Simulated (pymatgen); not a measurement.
# Replacing Cs by Li in Cs₂Pt₃Se₄: what the powder lines tell

Cs₂Pt₃Se₄, orthorhombic, space group Fmmm (No. 69), a = 6.691 Å, b = 11.435 Å and c = 14.129 Å (computed by DFT). Kinematic patterns for neutrons of 2.52 Å, with 50 % of the Cs atoms replaced at random by Li. Each pattern is scaled to its strongest line.

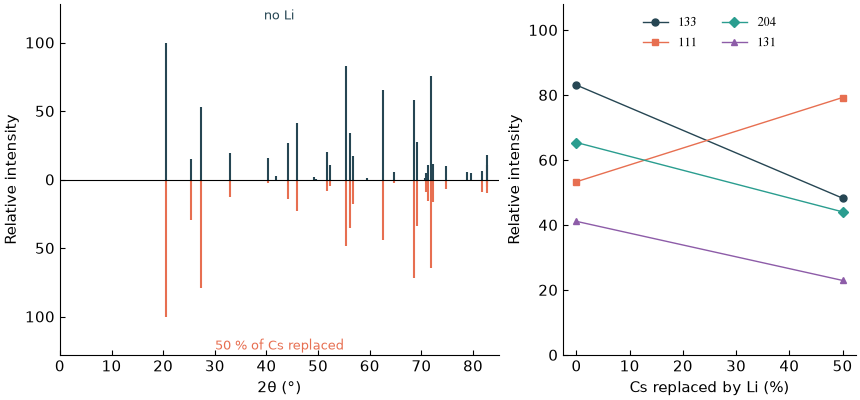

(133) at 55.43° changes most, from 83 % of the strongest line to 48 %. For neutrons Cs has a scattering length of 5.4 fm and Li one of −1.9 fm, so the site's average goes to 1.8 fm. The cell was kept fixed, so the lines stay where they are; in a real solid solution the lattice constants would change too and shift them. The run says nothing on whether this crystal structure is the stable one.

Run times and hardware (pymatgen, neutron powder pattern, Cs2Pt3Se4): 2 runs, 2 to 2.1 s each, on 1 thread of Arm Neoverse N1, shared host.
